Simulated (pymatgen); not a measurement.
# Diffraction lines of LiCu₂O₂

LiCu₂O₂ is orthorhombic, space group Pnma (No. 62). This is a computed pattern, not a measured one: kinematic X-ray intensities for Cu Kα radiation (1.5418 Å) from 5° to 50°, with the atoms at rest and neutral spherical atoms. Lines under 0.5 % of the strongest are left out.

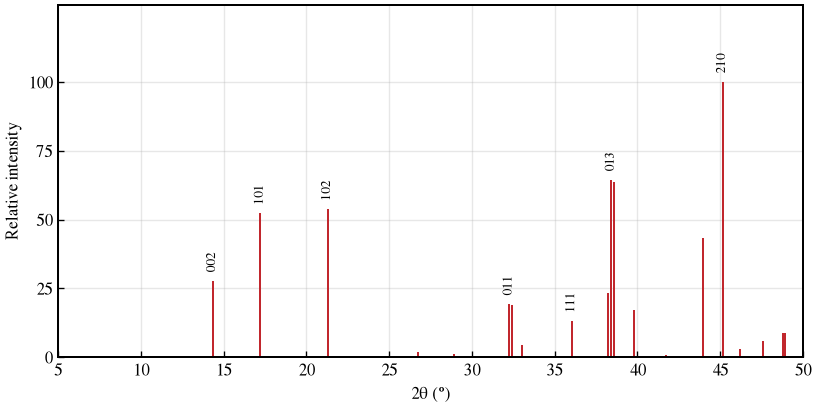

## Read from the plot

1. Which spacing of lattice planes gives the strongest line?
2. Where would the line at 21.28° stand with Cr Kα radiation (2.291 Å)?

## Answers

1. d = λ / (2 sin θ) = 1.5418 / (2 × sin 22.570°) = 2.009 Å; the planes are (210).
2. The spacing stays at 4.176 Å, so sin θ = 2.291 / (2 × 4.176) = 0.2743 and 2θ = 31.8°.

Cost of the run (pymatgen, X-ray powder pattern, LiCu2O2): 2.6 s of wall time on 1 thread of Arm Neoverse N1, shared host.
